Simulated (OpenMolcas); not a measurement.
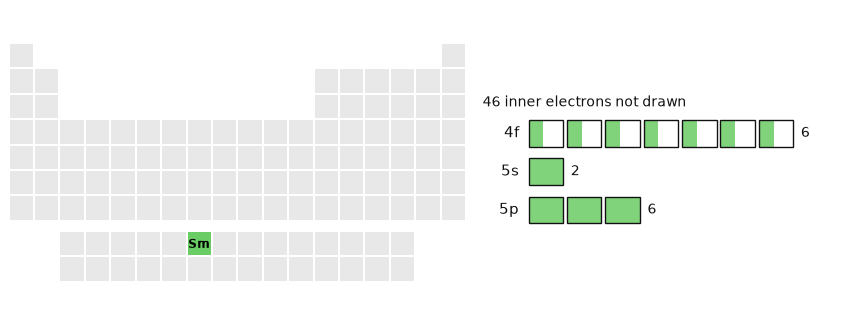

Left, the place of samarium in the periodic table; right, the outer shells of the leading configuration of the lowest level: a box for each of the 2l + 1 orbitals, shaded by the share of the shell that is filled, with the electron count at the right.

## Multiconfigurational calculation for Sm²⁺ (part 1 of 2)

Sm²⁺, among 6 point charges of −0.5 e at 2.79 Å, tetragonal octahedron (D4h), axial distortion 0.91, whose field is part of the energies. Computed at this level: state-averaged CASSCF, active space 6 electrons in the shell 4f, basis ANO-RCC-VDZP, DKH2 scalar Hamiltonian, spin-orbit coupling by RASSI with atomic mean-field integrals (OpenMolcas).

**Input**
```
&GATEWAY
Coord
1

Sm 0.0 0.0 0.0
Basis=ANO-RCC-VDZP
Group=XYZ
NoMove
AngMom=0.0 0.0 0.0
AMFI
XField
3 Angstrom 0
2.790000 0.000000 0.000000 -0.500000
0.000000 2.790000 0.000000 -0.500000
0.000000 0.000000 2.538900 -0.500000
&SEWARD
&RASSCF
FileOrb=start.orb
Symmetry=1
Spin=7
nActEl=6 0 0
Inactive=15 12
Ras2=0 7
CIRoot=7 7 1
SDav=7
CIMx=300
Iter=120 100
PrWF=0.3
OrbListing=Nothing
MaxOrb=0
>>> COPY $Project.JobIph JOB001
&RASSCF
FileOrb=start.orb
Symmetry=1
Spin=5
nActEl=6 0 0
Inactive=15 12
Ras2=0 7
CIRoot=140 140 1
SDav=140
CIMx=300
Iter=120 100
PrWF=0.3
OrbListing=Nothing
MaxOrb=0
CIOnly
>>> COPY $Project.JobIph JOB002
&RASSCF
FileOrb=start.orb
Symmetry=1
Spin=3
nActEl=6 0 0
Inactive=15 12
Ras2=0 7
CIRoot=162 162 1
SDav=588
CIMx=300
Iter=120 100
PrWF=0.3
OrbListing=Nothing
MaxOrb=0
CIOnly
>>> COPY $Project.JobIph JOB003
&RASSCF
FileOrb=start.orb
Symmetry=1
Spin=1
nActEl=6 0 0
Inactive=15 12
Ras2=0 7
CIRoot=162 162 1
SDav=490
CIMx=300
Iter=120 100
PrWF=0.3
OrbListing=Nothing
MaxOrb=0
CIOnly
>>> COPY $Project.JobIph JOB004
&RASSI
NrOfJobIphs=3 7 86 76
1 2 3 4 5 6 7
1 2 3 4 5 6 7 8 9 10 11 12 13 14 15 16 17 18 19 20 21 22 23 24 25 26 27
28 29 30 31 32 33 34 35 36 37 38 39 40 41 42 43 44 45 46 47 48 49 50 51
52 53 54 55 56 57 58 59 60 61 62 63 64 65 66 67 68 69 70 71 72 73 74 75
76 77 78 79 80 81 82 83 84 85 86
1 2 3 4 5 6 7 8 9 10 11 12 13 14 15 16 17 18 19 20 21 22 23 24 25 26 27
28 29 30 31 32 33 34 35 36 37 38 39 40 41 42 43 44 45 46 47 48 49 50 51
52 53 54 55 56 57 58 59 60 61 62 63 64 65 66 67 68 69 70 71 72 73 74 75
76
IphNames
JOB001
JOB002
JOB003
EJob
SpinOrbit
DIPRint=1.0
SOCoupling=1000.0
Subsets=2
Property=9
'ANGMOM' 1 'ANGMOM' 2 'ANGMOM' 3 'MLTPL  1' 1 'MLTPL  1' 2 'MLTPL  1' 3
'AMFI' 1 'AMFI' 2 'AMFI' 3
SOProperty=3
'ANGMOM' 1 'ANGMOM' 2 'ANGMOM' 3
```

The file start.orb holds starting orbitals from an earlier step. A driver script formed the levels outside the program, from RASSI's spin-orbit matrix and the active-space energies, averaged over the components of each term or state.

Launched with:
```bash
OMP_NUM_THREADS=1 MOLCAS_MEM=2252 MOLCAS_PROJECT=a pymolcas a.inp > a.log  # once for each step of the input, in one work folder
```

**Output (extracts)**
```
--- SEWARD ---
Basis set label: SM.ANO-RCC...7S6P4D2F1G.

      Electronic valence basis set:
      ------------------
      Associated Effective Charge  62.000000 au
      Associated Actual Charge     62.000000 au
      Nuclear Model: Point charge

      Shell  nPrim  nBasis  Cartesian Spherical Contaminant
         s      25       7        X
         p      22       6        X
         d      15       4                 X
         f      11       2                 X
         g       4       1                 X
                  Relativistic Douglas-Kroll-Hess integrals:
                    - DKH order of Hamiltonian: 2
                    - DKH order of Properties : 0
                  Atomic mean-field integrals
--- RASSCF ---
Wave function specifications:
      -----------------------------

      Number of closed shell electrons          54
      Number of electrons in active shells       6
      Max number of holes in RAS1 space          0
      Max nr of electrons in RAS3 space          0
      Number of inactive orbitals               27
      Number of active orbitals                  7
      Number of secondary orbitals              34
      Spin quantum number                      3.0
      State symmetry                             1
Orbital specifications:
      -----------------------

      Symmetry species                           1   2
                                                ag  au
      Frozen orbitals                            0   0
      Inactive orbitals                         15  12
      Active orbitals                            0   7
      RAS1 orbitals                              0   0
      RAS2 orbitals                              0   7
      RAS3 orbitals                              0   0
      Secondary orbitals                        21  13
      Deleted orbitals                           0   0
      Number of basis functions                 36  32
      Number of CSFs                             7
      Number of root(s) required                 7
      Iter CI   SX   CI       RASSCF       Energy    max ROT     max BLB   max BLB  Level Ln srch  Step   QN
          iter iter root      energy       change     param      element    value   shift minimum  type update
 Nr of preliminary CI iterations:   1
      Total energies have been shifted. Add               -10000.00 au
        1   1    8    0  -419.04803402    0.00E+00   2.59E-02   11  24 2  5.76E-02*  0.50   0.00    SX    NO
        2   1    7    0  -419.05221077   -4.18E-03* -1.70E-02    7  23 2  3.93E-02*  0.40   0.00    SX    NO
        3   1    7    0  -419.05366886   -1.46E-03*  1.28E-02   11  24 1  2.73E-02*  0.47   0.00    SX    NO
        4   1    7    0  -419.05450386   -8.35E-04* -8.95E-03   10  23 1 -1.99E-02*  0.42   0.00    SX    NO
        5   1    7    0  -419.05488370   -3.80E-04* -3.71E-03   11  24 1  1.43E-02*  0.45   0.58    LS   YES
        6   1    6    0  -419.05532493   -4.41E-04*  2.32E-04   12  22 2  7.00E-04*  0.44   1.02    QN   YES
        7   1    5    0  -419.05532597   -1.05E-06*  1.52E-04   12  22 2  3.36E-04*  0.44   1.39    QN   YES
        8   1    4    0  -419.05532611   -1.40E-07*  1.11E-05   12  22 2  3.15E-05   0.44   1.05    QN   YES
        9   1    3    0  -419.05532611   -1.05E-09  -1.10E-06   12  22 2  3.40E-06   0.44   1.11    QN   YES
      Convergence after  9 iterations
       10   1    3    0  -419.05532611   -2.36E-11  -1.10E-06   15  16 1 -8.23E-07   0.44   1.11    QN   YES
      Natural orbitals and occupation numbers for root  1
      sym 2:   1.000000   1.000000   1.000000   0.000000   1.000000   1.000000   1.000000
      Natural orbitals and occupation numbers for root  2
      sym 2:   1.000000   1.000000   0.000000   1.000000   1.000000   1.000000   1.000000
      Natural orbitals and occupation numbers for root  3
      sym 2:   1.000000   1.000000   1.000000   1.000000   0.000000   1.000000   1.000000
::    RASSCF root number  1 Total energy: -10419.05607766
::    RASSCF root number  2 Total energy: -10419.05569894
::    RASSCF root number  3 Total energy: -10419.05569894
::    RASSCF root number  4 Total energy: -10419.05516231
::    RASSCF root number  5 Total energy: -10419.05489159
::    RASSCF root number  6 Total energy: -10419.05489159
::    RASSCF root number  7 Total energy: -10419.05486175
--- RASSCF ---
Wave function specifications:
      -----------------------------

      Number of closed shell electrons          54
      Number of electrons in active shells       6
      Max number of holes in RAS1 space          0
      Max nr of electrons in RAS3 space          0
      Number of inactive orbitals               27
      Number of active orbitals                  7
      Number of secondary orbitals              34
      Spin quantum number                      2.0
      State symmetry                             1
Orbital specifications:
      -----------------------

      Symmetry species                           1   2
                                                ag  au
      Frozen orbitals                            0   0
      Inactive orbitals                         15  12
      Active orbitals                            0   7
      RAS1 orbitals                              0   0
      RAS2 orbitals                              0   7
      RAS3 orbitals                              0   0
      Secondary orbitals                        21  13
      Deleted orbitals                           0   0
      Number of basis functions                 36  32
      Number of CSFs                           140
      Number of root(s) required               140
      Iter CI   SX   CI       RASSCF       Energy    max ROT     max BLB   max BLB  Level Ln srch  Step   QN
          iter iter root      energy       change     param      element    value   shift minimum  type update
 Nr of preliminary CI iterations:   1
        1   1    0    0-10418.85509073    0.00E+00   0.00E+00   14  27 2 -1.80E-02*  0.00   0.00    SX    NO
      Natural orbitals and occupation numbers for root  1
      sym 2:   0.774469   0.887435   0.772156   0.908736   0.909205   0.923334   0.824665
      Natural orbitals and occupation numbers for root  2
      sym 2:   0.774469   0.887435   0.923334   0.824665   0.772156   0.909205   0.908736
      Natural orbitals and occupation numbers for root  3
      sym 2:   0.951794   0.824362   0.820599   0.809592   0.821258   0.820599   0.951794
::    RASSCF root number  1 Total energy: -10418.95675175
::    RASSCF root number  2 Total energy: -10418.95675175
::    RASSCF root number  3 Total energy: -10418.95664363
::    RASSCF root number  4 Total energy: -10418.95659973
::    RASSCF root number  5 Total energy: -10418.95648371
::    RASSCF root number  6 Total energy: -10418.94250991
::    RASSCF root number  7 Total energy: -10418.94250218
::    RASSCF root number  8 Total energy: -10418.94250218
::    RASSCF root number  9 Total energy: -10418.94249475
::    RASSCF root number 10 Total energy: -10418.94242077
::    RASSCF root number 11 Total energy: -10418.94234728
::    RASSCF root number 12 Total energy: -10418.94234023
::    RASSCF root number 13 Total energy: -10418.94234023
::    RASSCF root number 14 Total energy: -10418.94217502
::    RASSCF root number 15 Total energy: -10418.94217502
::    RASSCF root number 16 Total energy: -10418.94211201
::    RASSCF root number 17 Total energy: -10418.94186170
::    RASSCF root number 18 Total energy: -10418.94185910
::    RASSCF root number 19 Total energy: -10418.94179844
::    RASSCF root number 20 Total energy: -10418.94176064
::    RASSCF root number 21 Total energy: -10418.94176064
::    RASSCF root number 22 Total energy: -10418.94173053
::    RASSCF root number 23 Total energy: -10418.93736061
::    RASSCF root number 24 Total energy: -10418.93728844
::    RASSCF root number 25 Total energy: -10418.93728844
::    RASSCF root number 26 Total energy: -10418.93715039
::    RASSCF root number 27 Total energy: -10418.93695776
::    RASSCF root number 28 Total energy: -10418.93690315
::    RASSCF root number 29 Total energy: -10418.93689648
::    RASSCF root number 30 Total energy: -10418.93679546
--- RASSCF ---
Wave function specifications:
      -----------------------------

      Number of closed shell electrons          54
      Number of electrons in active shells       6
      Max number of holes in RAS1 space          0
      Max nr of electrons in RAS3 space          0
      Number of inactive orbitals               27
      Number of active orbitals                  7
      Number of secondary orbitals              34
      Spin quantum number                      1.0
      State symmetry                             1
Orbital specifications:
      -----------------------

      Symmetry species                           1   2
                                                ag  au
      Frozen orbitals                            0   0
      Inactive orbitals                         15  12
      Active orbitals                            0   7
      RAS1 orbitals                              0   0
      RAS2 orbitals                              0   7
      RAS3 orbitals                              0   0
      Secondary orbitals                        21  13
      Deleted orbitals                           0   0
      Number of basis functions                 36  32
      Number of CSFs                           588
      Number of root(s) required               162
      Iter CI   SX   CI       RASSCF       Energy    max ROT     max BLB   max BLB  Level Ln srch  Step   QN
          iter iter root      energy       change     param      element    value   shift minimum  type update
 Nr of preliminary CI iterations:   1
        1   1    0    0-10418.84878583    0.00E+00   0.00E+00   14  27 2 -1.93E-02*  0.00   0.00    SX    NO
      Natural orbitals and occupation numbers for root  1
      sym 2:   0.844594   0.859633   0.861458   0.853283   0.858902   0.855107   0.867024
      Natural orbitals and occupation numbers for root  2
      sym 2:   0.844594   0.861458   0.867024   0.855107   0.858902   0.853283   0.859633
      Natural orbitals and occupation numbers for root  3
      sym 2:   0.866498   0.857754   0.853440   0.840826   0.853440   0.861544   0.866498
::    RASSCF root number  1 Total energy: -10418.87318659
::    RASSCF root number  2 Total energy: -10418.87318659
::    RASSCF root number  3 Total energy: -10418.87317349
::    RASSCF root number  4 Total energy: -10418.86842298
::    RASSCF root number  5 Total energy: -10418.86842298
::    RASSCF root number  6 Total energy: -10418.86828268
::    RASSCF root number  7 Total energy: -10418.86828268
::    RASSCF root number  8 Total energy: -10418.86813633
::    RASSCF root number  9 Total energy: -10418.86813633
::    RASSCF root number 10 Total energy: -10418.86800188
::    RASSCF root number 11 Total energy: -10418.86800142
::    RASSCF root number 12 Total energy: -10418.86789844
::    RASSCF root number 13 Total energy: -10418.86789844
::    RASSCF root number 14 Total energy: -10418.86785727
::    RASSCF root number 15 Total energy: -10418.86784239
::    RASSCF root number 16 Total energy: -10418.86783926
::    RASSCF root number 17 Total energy: -10418.86783926
::    RASSCF root number 18 Total energy: -10418.86783155
::    RASSCF root number 19 Total energy: -10418.86777571
::    RASSCF root number 20 Total energy: -10418.86776632
::    RASSCF root number 21 Total energy: -10418.86776632
::    RASSCF root number 22 Total energy: -10418.86775942
::    RASSCF root number 23 Total energy: -10418.86775235
::    RASSCF root number 24 Total energy: -10418.86774676
::    RASSCF root number 25 Total energy: -10418.86774676
::    RASSCF root number 26 Total energy: -10418.86774335
::    RASSCF root number 27 Total energy: -10418.86427912
::    RASSCF root number 28 Total energy: -10418.86427912
::    RASSCF root number 29 Total energy: -10418.86427814
::    RASSCF root number 30 Total energy: -10418.86427001
--- RASSCF ---
Wave function specifications:
      -----------------------------

      Number of closed shell electrons          54
      Number of electrons in active shells       6
      Max number of holes in RAS1 space          0
      Max nr of electrons in RAS3 space          0
      Number of inactive orbitals               27
      Number of active orbitals                  7
      Number of secondary orbitals              34
      Spin quantum number                      0.0
      State symmetry                             1
Orbital specifications:
      -----------------------

      Symmetry species                           1   2
                                                ag  au
      Frozen orbitals                            0   0
      Inactive orbitals                         15  12
      Active orbitals                            0   7
      RAS1 orbitals                              0   0
      RAS2 orbitals                              0   7
      RAS3 orbitals                              0   0
      Secondary orbitals                        21  13
      Deleted orbitals                           0   0
      Number of basis functions                 36  32
      Number of CSFs                           490
      Number of root(s) required               162
      Iter CI   SX   CI       RASSCF       Energy    max ROT     max BLB   max BLB  Level Ln srch  Step   QN
          iter iter root      energy       change     param      element    value   shift minimum  type update
 Nr of preliminary CI iterations:   1
        1   1    0    0-10418.80162858    0.00E+00   0.00E+00   14  27 2 -2.36E-02*  0.00   0.00    SX    NO
      Natural orbitals and occupation numbers for root  1
      sym 2:   0.847022   0.856355   0.862775   0.855280   0.860514   0.855280   0.862775
      Natural orbitals and occupation numbers for root  2
      sym 2:   1.007794   0.996817   0.992190   0.000040   1.003174   0.992190   1.007794
      Natural orbitals and occupation numbers for root  3
      sym 2:   1.007794   0.996817   0.992190   0.000040   1.003174   0.992190   1.007794
::    RASSCF root number  1 Total energy: -10418.83544147
::    RASSCF root number  2 Total energy: -10418.83206019
::    RASSCF root number  3 Total energy: -10418.83206019
::    RASSCF root number  4 Total energy: -10418.83162841
::    RASSCF root number  5 Total energy: -10418.83162841
::    RASSCF root number  6 Total energy: -10418.83137329
::    RASSCF root number  7 Total energy: -10418.83137329
::    RASSCF root number  8 Total energy: -10418.83130567
::    RASSCF root number  9 Total energy: -10418.83130530
::    RASSCF root number 10 Total energy: -10418.83130530
::    RASSCF root number 11 Total energy: -10418.83130475
::    RASSCF root number 12 Total energy: -10418.83123389
::    RASSCF root number 13 Total energy: -10418.83123389
::    RASSCF root number 14 Total energy: -10418.83118884
::    RASSCF root number 15 Total energy: -10418.83117415
::    RASSCF root number 16 Total energy: -10418.83117240
::    RASSCF root number 17 Total energy: -10418.83117240
::    RASSCF root number 18 Total energy: -10418.83116392
::    RASSCF root number 19 Total energy: -10418.83112057
::    RASSCF root number 20 Total energy: -10418.83110892
::    RASSCF root number 21 Total energy: -10418.83110892
::    RASSCF root number 22 Total energy: -10418.83110286
::    RASSCF root number 23 Total energy: -10418.83098788
::    RASSCF root number 24 Total energy: -10418.83098759
::    RASSCF root number 25 Total energy: -10418.83098759
::    RASSCF root number 26 Total energy: -10418.83098731
::    RASSCF root number 27 Total energy: -10418.82618855
::    RASSCF root number 28 Total energy: -10418.82618855
::    RASSCF root number 29 Total energy: -10418.82614115
::    RASSCF root number 30 Total energy: -10418.82614115
```

(Continued in part 2.) Outcome of the run: converged.

Time and hardware: the OpenMolcas run behind this needed 91 s of wall time on one thread of Arm Neoverse V1. The host was shared, so the time is rough.
